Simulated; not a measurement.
In doubt: masses and optical values from hybrid runs of this build are listed as unsure (in some of the runs), which bears on the screening that GW takes from such a start.

RbCaH3 (Pm-3m), computed twice by G0W0.

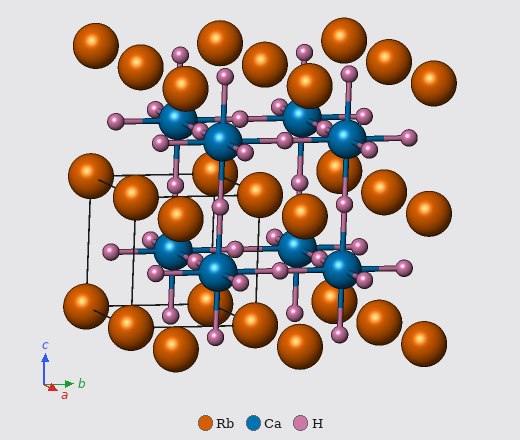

The structure (rubidium orange, calcium blue, hydrogen pink). 2×2×2 cells are drawn. Some periodic images of atoms are drawn too.

It takes space group Pm-3m (No. 221, cubic). Conventional cell: a = 4.547 Å, b = 4.547 Å, c = 4.547 Å, α = 90.00°, β = 90.00°, γ = 90.00°. Nearest to Rb lie 12 H at 3.22 Å. Nearest to Ca lie 6 H at 2.27 Å. Nearest to H lie 2 Ca at 2.27 Å and 8 H at 3.22 Å and 4 Rb at 3.22 Å. Farther neighbours are not listed.

```cif
data_structure
_symmetry_space_group_name_H-M 'P 1'
_symmetry_Int_Tables_number 1
_cell_length_a 4.5470
_cell_length_b 4.5470
_cell_length_c 4.5470
_cell_angle_alpha 90.000
_cell_angle_beta 90.000
_cell_angle_gamma 90.000
_cell_volume 94.01
loop_
_atom_site_label
_atom_site_type_symbol
_atom_site_fract_x
_atom_site_fract_y
_atom_site_fract_z
_atom_site_occupancy
Rb1 Rb 0.00000 0.00000 0.00000 1
Ca2 Ca 0.50000 0.50000 0.50000 1
H3 H 0.00000 0.50000 0.50000 1
H4 H 0.50000 0.00000 0.50000 1
H5 H 0.50000 0.50000 0.00000 1
```

The cell and positions come from the Crystallography Open Database and are kept as given unless a step says otherwise. PAW set soft_2, made with PBE.

The first (start HSE06, 4×4×4 mesh, 603 empty bands, screening to 200 eV; 1 × NVIDIA H100 80GB HBM3 (shared by 3 runs) with 3 threads of AMD EPYC 7R13 (Zen 3), shared host) gave, on its mesh: starting gap 4.47 eV, G0W0 gap 6.37 eV, RPA ε∞ (mean) 2.50, 32 s.

The second gave: starting gap 3.28 eV, G0W0 gap 5.79 eV, RPA ε∞ (mean) 2.88, 24 s.

Question: What was changed in the input? Choose among start, files, mesh, bands and cutoff, frequency model or another key.

Changed: start from HSE06 to PBE and frequency model from contour deformation to plasmon pole. A jump of this size in the start, with ε∞ moving the other way, marks another functional. Other changes could give like numbers; this is the one that was made.

Limits: not at the basis limit; no spin-orbit coupling.

[Paths, hosts, dates, memory and timing lines, banners, echoed tables and standing remarks are left out of the program output.]

[Logs are printed without paths, hosts, clocks, repeated set-up lines and the standing remarks that a program may print on its own settings, such as how far it seeks lower states.]

[Runs of the session that timed out or met a known fault of the program may be left out.]

[Cells called generated may have been cut or substituted from an entry of the Crystallography Open Database or the Materials Project.]

[Hosts, paths, dates, database ids (printed as entryN), source tags and the programs' standing remarks are cut or masked in the printed files.]
